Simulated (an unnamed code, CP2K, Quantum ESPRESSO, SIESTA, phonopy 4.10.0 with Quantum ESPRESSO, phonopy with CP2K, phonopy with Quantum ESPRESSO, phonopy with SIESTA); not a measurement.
**SnSe (Fm-3m): modes at Γ in several programs**

Is this structure of SnSe (Fm-3m) stable at the zone centre, and do the programs agree?

Method: DFT LDA, plane waves, GBRV ultrasoft pseudopotentials (first level), in Quantum ESPRESSO 7.5.

### Step 1. Starting point

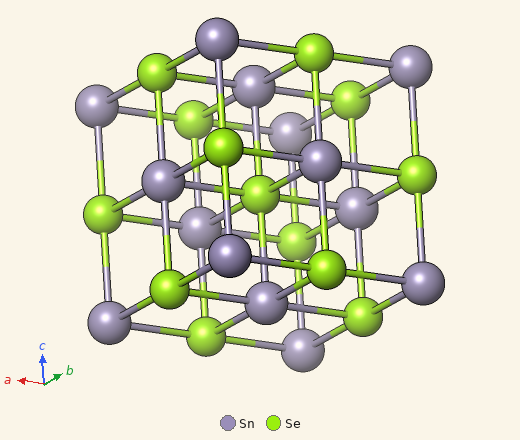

The cell as given, from a free direction (tin purple, selenium green). This picture shows the conventional cell, with its axes. Some periodic images of atoms are drawn too.

As a file:

```cif
data_structure
_symmetry_space_group_name_H-M 'Fm-3m'
_symmetry_Int_Tables_number 225
_cell_length_a 6.0200
_cell_length_b 6.0200
_cell_length_c 6.0200
_cell_angle_alpha 90.000
_cell_angle_beta 90.000
_cell_angle_gamma 90.000
_cell_volume 218.17
loop_
_atom_site_label
_atom_site_type_symbol
_atom_site_symmetry_multiplicity
_atom_site_Wyckoff_symbol
_atom_site_fract_x
_atom_site_fract_y
_atom_site_fract_z
_atom_site_occupancy
Sn1 Sn 4 a 0.00000 0.00000 0.00000 1
Se1 Se 4 b 0.00000 0.50000 0.00000 1
```

### Step 2. A first look

A cheap run with smearing and empty bands tells whether the crystal has a gap, which sets the smearing width and the k meshes later on.

This step: DFT LDA, scalar-relativistic, plane waves, PAW; PAW set soft_1 (unnamed code).

Input file input.yaml:

```yaml
crystal:
  lattice:
    - [-3.01, 0.0, 3.01]
    - [0.0, 3.01, 3.01]
    - [-3.01, 3.01, 0.0]
  atoms:
    - { symbol: Sn, position: [0.0, 0.0, 0.0] }
    - { symbol: Se, position: [0.5, 0.5, 0.5] }
kpoints:
  mp_grid: { grid: [6, 6, 6] }
hamiltonian:
  xc: lda
  pseudopotentials: { kind: paw, paw: { folder: soft_1 }, xc_functional: pbe }
scf:
  occupations: { method: gaussian, width: 0.1 }
output:
  forces: true
  stress: true
  eigenvalues: true
```

The run is started by

```bash
dft run input.yaml --threads 4 --pin off --max-ram 9216MiB --backend cpu --events-out ev --progress --plain --runs-dir out
```

Numbers of over 12 decimals in the logs are rounded to 6 here.

The program printed:

```text
Engine: dft, aarch64-unknown-linux-gnu
Pseudopotentials: kind: paw
Pseudopotential: Sn, paw, valence charge 14, recommended cutoff 420 eV (normal), soft_1/Sn.paw
Pseudopotential: Se, paw, valence charge 16, recommended cutoff 420 eV (normal), soft_1/Se.paw
Functional definition: SPW92
  exchange = slater_x
  correlation = pw_c
Crystal: 2 atoms, lattice volume = 54.542 Å³
Basis set: ecut = 420 eV, 1067 PW (Γ)
Bands: 19, of which v1, the nominal top of the filled ones, is band 15 counted from 1 (14 counted from 0)
Symmetry: 48 space group operations
Space group: Fm-3m (ITA 225), of the structure as read, at distance tolerance 3.8e-5 Å
k-points: 16 of 216
Non-local potential: Sn, projectors of the file, l = 0: 2, l = 1: 2, l = 2: 2, l = 3: 1
Non-local potential: Se, projectors of the file, l = 0: 2, l = 1: 2, l = 2: 3, l = 3: 1
[...]
E_ewald      = -3062.385987
  E_core_change = 2.642251  (= ΣΔE_core)
  E_smearing   = -0.000000  (= −TS)
  E_closure    = 0.000000  (closes the sum)
  Σ components = -11263.706089   (vs F -11263.706089, Δ=0.00e0)
--- Forces (eV/Å), atoms counted from 1 ---
  atom   1  Sn     0.00000000     0.00000000    -0.00000000
  atom   2  Se     0.00000000    -0.00000000     0.00000000
  max |Σ_I F_I| component: 6.25e-30 eV/Å
--- Stress (GPa, compression-positive) ---
       -3.681464      -0.000000       0.000000
        0.000000      -3.681464       0.000000
        0.000000       0.000000      -3.681464
  P = ⅓ Tr σ = -3.6815 GPa (-36.815 kbar)
--- Band table (eV; the first three rows and the last of 16) ---
  k-point 0: bands = [... 11 lower, 3.3445, 6.4093, 6.4093, 6.4093, 12.7963, 12.7963, 12.7963, 14.4654]
  k-point 1: bands = [... 11 lower, 2.4669, 6.4474, 6.4474, 7.0708, 11.4916, 11.7101, 11.7101, 14.4262]
  k-point 2: bands = [... 11 lower, 1.1013, 6.5705, 6.5705, 7.9431, 9.9180, 10.3380, 10.3380, 15.2789]
  k-point 15: bands = [... 11 lower, 1.7359, 3.4729, 4.3614, 6.8038, 11.1380, 12.5570, 13.8784, 14.6005]
[key lines of the parts left out:]
SCF converged after 7 iterations
Free energy (F): -11263.706089 eV
Fermi energy:    8.780400 eV
```

Run time: 0.53 s. Hardware: 4 threads of Arm Neoverse V1, shared host; peak memory 0.3 GiB.

Numbers from this step:

| Quantity | Value |
| --- | --- |
| pressure | -3.681 GPa |
| volume per atom | 27.27 Å³ |
| gap on the k-mesh | 0.6031 eV |

A gap of 0.60 eV opens on this mesh, so the crystal is taken as an insulator; the start stands at -3.7 GPa.

### Step 3. The level's own cell, Quantum ESPRESSO LDA

A level has its own equilibrium cell, which is sought here; levels that aren't relaxed below take the first one's cell. Plane waves with GBRV ultrasoft potentials: the basis doesn't move with the atoms and converges with the cutoff.

This step: DFT LDA, plane waves, GBRV ultrasoft pseudopotentials (Quantum ESPRESSO 7.5).

Input file relax.py:

```python
import os
import numpy as np
from ase.io import read, write
from ase.calculators.espresso import Espresso, EspressoProfile
from ase.constraints import FixSymmetry
from ase.optimize import BFGS
from ase.filters import FrechetCellFilter

def calculator(label):
    return Espresso(profile=EspressoProfile(command='mpirun -n 4 pw.x -nk 4', pseudo_dir=os.path.abspath('pseudo')), directory=label,
                    pseudopotentials={'Sn': 'Sn.upf', 'Se': 'Se.upf'}, kpts=(8, 8, 8),
                    input_data=dict(ecutwfc=54.0, ecutrho=324.0, occupations='smearing', smearing='gaussian', degauss=0.002, conv_thr=1e-10,
                                    mixing_beta=0.7, electron_maxstep=200, tprnfor=True, tstress=True))

atoms = read('POSCAR')
atoms.set_constraint(FixSymmetry(atoms, symprec=1e-3))
atoms.calc = calculator('relax')
opt = BFGS(FrechetCellFilter(atoms), trajectory='relax.traj')
if not opt.run(fmax=0.002, steps=80):
    raise RuntimeError('relaxation not converged')
print('cell', atoms.cell.cellpar().round(4), 'volume per atom', round(atoms.get_volume() / len(atoms), 4))
```

Input file POSCAR:

```
Sn Se
 1.0000000000000000
    -3.0099999999999998    0.0000000000000000    3.0099999999999998
     0.0000000000000000    3.0099999999999998    3.0099999999999998
    -3.0099999999999998    3.0099999999999998    0.0000000000000000
 Sn  Se 
   1   1
Direct
 -0.0000000000000000  0.0000000000000000 -0.0000000000000000
  0.5000000000000000  0.5000000000000000  0.5000000000000000
```

The run is started by

```bash
python relax.py
```

The program printed:

```text
[clock times left out]
Step          Energy          fmax
BFGS:    0    -2750.410100        0.703120
BFGS:    1    -2750.425489        0.577693
BFGS:    2    -2750.444095        0.071978
BFGS:    3    -2750.446604        0.005310
BFGS:    4    -2750.446327        0.000556
cell [ 4.1485  4.1485  4.1485 60.     60.     60.    ] volume per atom 25.2422
```

Step by step:

```tsv
step	energy less that of the first step (eV)	volume (Å³)
1	0.0000	54.54
2	-0.0154	53.73
3	-0.0340	50.12
4	-0.0365	50.51
5	-0.0362	50.48
```

```tsv
conventional cell, symmetrised	before	after	change
a (Å)	6.020	5.867	-2.5 %
b (Å)	6.020	5.867	-2.5 %
c (Å)	6.020	5.867	-2.5 %
volume (Å³/atom)	27.27	25.24	-7.4 %
```

Final coordinates:

```xyz
2
Lattice="-2.9334 0.0000 2.9334 0.0000 2.9334 2.9334 -2.9334 2.9334 0.0000" Properties=species:S:1:pos:R:3 pbc="T T T"
Sn    0.0000    0.0000    0.0000
Se   -2.9334    2.9334    2.9334
```

Numbers from this step:

| Quantity | Value |
| --- | --- |
| volume per atom | 25.24 Å³ |

The cutoff is raised for this step, since the stress converges more slowly than the forces and a low one would shrink the cell.

### Step 4. Displaced cells, Quantum ESPRESSO LDA (own cell)

At the zone centre all cells move alike, so single atoms of the unit cell are moved, by 0.02 Å along the few directions that symmetry leaves unlike.

Input file forces.py:

```python
import os
import numpy as np
from ase.io import read, write
from ase.calculators.espresso import Espresso, EspressoProfile
from glob import glob

def calculator(label):
    return Espresso(profile=EspressoProfile(command='mpirun -n 4 pw.x -nk 4', pseudo_dir=os.path.abspath('pseudo')), directory=label,
                    pseudopotentials={'Sn': 'Sn.upf', 'Se': 'Se.upf'}, kpts=(8, 8, 8),
                    input_data=dict(ecutwfc=40.0, ecutrho=240.0, occupations='smearing', smearing='gaussian', degauss=0.002, conv_thr=1e-10,
                                    mixing_beta=0.7, electron_maxstep=200, tprnfor=True, tstress=False))

forces = []
for name in sorted(glob('POSCAR-*')):
    atoms = read(name, format='vasp')
    atoms.calc = calculator(name.replace('POSCAR', 'disp'))
    forces.append(atoms.get_forces())
    print(name, 'energy', round(atoms.get_potential_energy(), 6), 'eV  largest force', round(float(abs(forces[-1]).max()), 5), 'eV/A', flush=True)
np.save('forces.npy', np.array(forces))
```

Input file POSCAR:

```
Sn Se
 1.0000000000000000
    -2.9334310999999991    0.0000000000000000    2.9334310999999982
     0.0000000000000000    2.9334310999999986    2.9334310999999986
    -2.9334310999999991    2.9334310999999982    0.0000000000000000
 Sn  Se 
   1   1
Direct
 -0.0000000000000000  0.0000000000000000 -0.0000000000000000
  0.4999999999999999  0.4999999999999999  0.5000000000000000
```

Input file displace.py:

```python
import phonopy
from phonopy.interface.calculator import read_crystal_structure, write_supercells_with_displacements

cell, info = read_crystal_structure('POSCAR', interface_mode='vasp')
ph = phonopy.Phonopy(cell, supercell_matrix=[1, 1, 1], primitive_matrix='P')
ph.generate_displacements(distance=0.02)
write_supercells_with_displacements('vasp', ph.supercell, ph.supercells_with_displacements)
ph.save('phonopy_disp.yaml')
print(len(ph.supercells_with_displacements), 'displaced supercells of', len(ph.supercell), 'atoms')
```

The run is started by

```bash
python displace.py
python forces.py
```

The program printed:

```text
POSCAR-001 energy -2750.320687 eV  largest force 0.00808 eV/A
POSCAR-002 energy -2750.320667 eV  largest force 0.00811 eV/A
```

The largest force component is 0.0081 eV/Å. The forces are taken at 40 Ry, well under the cutoff of the relaxation, so they carry a larger basis error.

### Step 5. From forces to phonons, Quantum ESPRESSO LDA (own cell)

Forces over shifts give the constants, symmetry fills in the rest, and the drift of the forces is removed so that the acoustic modes vanish at Γ.

Input file phonons.py:

```python
import numpy as np
import phonopy

ph = phonopy.load('phonopy_disp.yaml', produce_fc=False, is_nac=False)
f = np.load('forces.npy')
ph.forces = f - f.mean(axis=1, keepdims=True)
ph.produce_force_constants()
ph.symmetrize_force_constants()
ph.run_qpoints([[0, 0, 0]])
print('THz', np.round(ph.qpoints.frequencies[0], 3))
ph.set_irreps([0, 0, 0], degeneracy_tolerance=0.05)
ph.show_irreps()
```

The run is started by

```bash
python phonons.py
```

The program printed:

```text
THz [0.    0.    0.    1.717 1.717 1.717]

-------------------------------
  Irreducible representations
-------------------------------
q-point: [0. 0. 0.]
Point group: m-3m
Point group at q-point: m-3m

Original rotation matrices:

     1         2         3         4         5         6
 --------  --------  --------  --------  --------  --------
  1  0  0  -1  0  0   1  1  1  -1 -1 -1   0  1  0   0 -1  0
  0  1  0   0 -1  0   0  0 -1   0  0  1   1  0  0  -1  0  0
  0  0  1   0  0 -1  -1  0  0   1  0  0  -1 -1 -1   1  1  1

     7         8         9        10        11        12
 --------  --------  --------  --------  --------  --------
  0  0 -1   0  0  1   0  0  1   0  0 -1  -1  0  0   1  0  0
  1  1  1  -1 -1 -1  -1 -1 -1   1  1  1   0 -1  0   0  1  0
  0 -1  0   0  1  0   1  0  0  -1  0  0   1  1  1  -1 -1 -1

    13        14        15        16        17        18
 --------  --------  --------  --------  --------  --------
 -1 -1 -1   1  1  1   0 -1  0   0  1  0   0  0  1   0  0 -1
  0  0  1   0  0 -1  -1  0  0   1  0  0   0  1  0   0 -1  0
  0  1  0   0 -1  0   0  0 -1   0  0  1  -1 -1 -1   1  1  1

    19        20        21        22        23        24
 --------  --------  --------  --------  --------  --------
 -1  0  0   1  0  0  -1 -1 -1   1  1  1   0 -1  0   0  1  0
  0  0 -1   0  0  1   1  0  0  -1  0  0   1  1  1  -1 -1 -1
  0 -1  0   0  1  0   0  0  1   0  0 -1  -1  0  0   1  0  0

    25        26        27        28        29        30
 --------  --------  --------  --------  --------  --------
  1  0  0  -1  0  0   1  1  1  -1 -1 -1   0  1  0   0 -1  0
 -1 -1 -1   1  1  1   0 -1  0   0  1  0   0  0  1   0  0 -1
  0  1  0   0 -1  0   0  0 -1   0  0  1   1  0  0  -1  0  0

    31        32        33        34        35        36
 --------  --------  --------  --------  --------  --------
  0  0 -1   0  0  1  -1 -1 -1   1  1  1   0 -1  0   0  1  0
[...]
37        38        39        40        41        42
 --------  --------  --------  --------  --------  --------
[...]
43        44        45        46        47        48
 --------  --------  --------  --------  --------  --------
[...]
Transformation matrix:

-0.500  0.000 -0.500
 0.000  0.500  0.500
 0.500  0.500  0.000

Rotation matrices after transformation matrix:

     E         i        C4        S4       C4^2       sgh
 --------  --------  --------  --------  --------  --------
[...]
C4        S4       C4^2       sgh       C2        sgd
 --------  --------  --------  --------  --------  --------
[...]
C4^2       sgh       C2        sgd       C3        S6
 --------  --------  --------  --------  --------  --------
[...]
C2        sgd       C3        S6        C4        S4
 --------  --------  --------  --------  --------  --------
[...]
C3        S6        C2        sgd       C3        S6
 --------  --------  --------  --------  --------  --------
[...]
C4        S4        C3        S6        C4        S4
 --------  --------  --------  --------  --------  --------
[...]
0  1  0   0 -1  0   0  0  1   0  0 -1   0  0  1   0  0 -1
  1  0  0  -1  0  0   1  0  0  -1  0  0   0 -1  0   0  1  0

    C3        S6        C2        sgd       C3        S6
 --------  --------  --------  --------  --------  --------
  0 -1  0   0  1  0  -1  0  0   1  0  0   0 -1  0   0  1  0
  0  0  1   0  0 -1   0  0  1   0  0 -1   0  0 -1   0  0  1
 -1  0  0   1  0  0   0  1  0   0 -1  0   1  0  0  -1  0  0

    C2        sgd       C3        S6        C4        S4
 --------  --------  --------  --------  --------  --------
 -1  0  0   1  0  0   0  1  0   0 -1  0   1  0  0  -1  0  0
  0  0 -1   0  0  1   0  0 -1   0  0  1   0  0 -1   0  0  1
  0 -1  0   0  1  0  -1  0  0   1  0  0   0  1  0   0 -1  0

Character table:

  1 (  -0.000): T1u
    ( 3,   0.0) ( 3, 180.0) ( 1,   0.0) ( 1, 180.0) ( 1, 180.0) ( 1,   0.0)
    ( 1,   0.0) ( 1, 180.0) ( 1, 180.0) ( 1,   0.0) ( 1, 180.0) ( 1,   0.0)
    ( 1, 180.0) ( 1,   0.0) ( 1, 180.0) ( 1,   0.0) ( 0,   0.0) ( 0,   0.0)
    ( 1, 180.0) ( 1,   0.0) ( 0,   0.0) ( 0,   0.0) ( 1,   0.0) ( 1, 180.0)
    ( 0,   0.0) ( 0,   0.0) ( 1, 180.0) ( 1,   0.0) ( 0,   0.0) ( 0,   0.0)
    ( 1,   0.0) ( 1, 180.0) ( 0,   0.0) ( 0,   0.0) ( 1,   0.0) ( 1, 180.0)
    ( 0,   0.0) ( 0,   0.0) ( 1, 180.0) ( 1,   0.0) ( 0,   0.0) ( 0,   0.0)
    ( 1, 180.0) ( 1,   0.0) ( 0,   0.0) ( 0,   0.0) ( 1,   0.0) ( 1, 180.0)

  4 (   1.717): T1u
    ( 3,   0.0) ( 3, 180.0) ( 1,   0.0) ( 1, 180.0) ( 1, 180.0) ( 1,   0.0)
    ( 1,   0.0) ( 1, 180.0) ( 1, 180.0) ( 1,   0.0) ( 1, 180.0) ( 1,   0.0)
    ( 1, 180.0) ( 1,   0.0) ( 1, 180.0) ( 1,   0.0) ( 0,   0.0) ( 0,   0.0)
    ( 1, 180.0) ( 1,   0.0) ( 0,   0.0) ( 0,   0.0) ( 1,   0.0) ( 1, 180.0)
    ( 0,   0.0) ( 0,   0.0) ( 1, 180.0) ( 1,   0.0) ( 0,   0.0) ( 0,   0.0)
    ( 1,   0.0) ( 1, 180.0) ( 0,   0.0) ( 0,   0.0) ( 1,   0.0) ( 1, 180.0)
    ( 0,   0.0) ( 0,   0.0) ( 1, 180.0) ( 1,   0.0) ( 0,   0.0) ( 0,   0.0)
    ( 1, 180.0) ( 1,   0.0) ( 0,   0.0) ( 0,   0.0) ( 1,   0.0) ( 1, 180.0)
```

Numbers from this step:

| Quantity | Value |
| --- | --- |
| highest optical zone-centre mode (no LO-TO term) | 57.29 cm⁻¹ |
| lowest optical zone-centre mode | 57.29 cm⁻¹ |

No LO-TO term; unit eigenvectors of the mass-weighted matrix. The modes at Γ (shares of kinetic energy by element, %):

```tsv
mode	frequency (cm⁻¹)	symmetry	Sn %	Se %
1	0.0	T1u	60	40
2	0.0	T1u	60	40
3	0.0	T1u	60	40
4	57.3	T1u	40	60
5	57.3	T1u	40	60
6	57.3	T1u	40	60
```

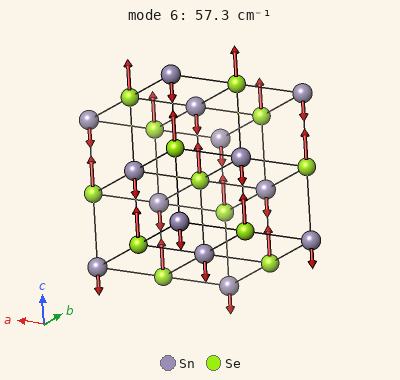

Displacement patterns of mode 6 at Γ; arrows are exaggerated. Some periodic images of atoms are drawn too.

The lowest optical mode at Γ lies at 57 cm⁻¹.

### Step 6. Displaced cells, SIESTA LDA DZP

Strictly confined atomic orbitals (DZP) keep the basis small; forces then carry an error of the basis and a ripple from the real-space grid.

This step: DFT LDA, numerical atomic orbitals (DZP), PseudoDojo norm-conserving pseudopotentials converted to PSML (SIESTA 5.4.2).

Input file forces.py:

```python
import os
import numpy as np
from ase.io import read, write
from ase.units import Rydberg
from ase.calculators.siesta import Siesta
from ase.calculators.siesta.parameters import Species
from glob import glob

def calculator(label):
    return Siesta(label='siesta', directory=label, command='mpirun -n 4 siesta < PREFIX.fdf > PREFIX.out', xc='PW92', basis_set='DZP',
                  energy_shift=0.005 * Rydberg, mesh_cutoff=800 * Rydberg, spin='non-polarized', pseudo_path=os.path.abspath('pseudo'), symlink_pseudos=True,
                  species=[Species(symbol=e, basis_set='DZP', pseudopotential=e + '.psml') for e in ['Sn', 'Se']],
                  fdf_arguments={'kgrid.MonkhorstPack': ['8 0 0 0.0', '0 8 0 0.0', '0 0 8 0.0'], 'SCF.DM.Tolerance': 1e-6, 'MaxSCFIterations': 200, 'SCF.MustConverge': True,
                                 'ElectronicTemperature': '0.01 eV', 'SCF.Mixer.Weight': 0.2, 'SCF.Mixer.History': 8, 'Diag.ParallelOverK': True,
                                 'Grid.CellSampling': ['0.5 0.5 0.0', '0.5 0.0 0.5', '0.0 0.5 0.5']})

forces = []
for name in sorted(glob('POSCAR-*')):
    atoms = read(name, format='vasp')
    atoms.calc = calculator(name.replace('POSCAR', 'disp'))
    forces.append(atoms.get_forces())
    print(name, 'energy', round(atoms.get_potential_energy(), 6), 'eV  largest force', round(float(abs(forces[-1]).max()), 5), 'eV/A', flush=True)
np.save('forces.npy', np.array(forces))
```

POSCAR is that of step 4.

displace.py is that of step 4.

The run is started by

```bash
python displace.py
python forces.py
```

The program printed:

```text
POSCAR-001 energy -5435.3169 eV  largest force 0.0289 eV/A
POSCAR-002 energy -5435.316908 eV  largest force 0.02899 eV/A
```

Numbers from this step:

- net force left over, by displaced cell: 1.50e-4, 2.00e-4 eV/Å

The largest force component is 0.029 eV/Å.

[end of part 1 of 2]

[Host names and launcher messages were left out of these logs when they were recorded.]

[Logs are printed without paths, hosts, clocks, repeated set-up lines and the standing remarks that a program may print on its own settings, such as how far it seeks lower states.]

[Hosts, paths, dates, database ids (printed as entryN), source tags and the programs' standing remarks are cut or masked in the printed files.]
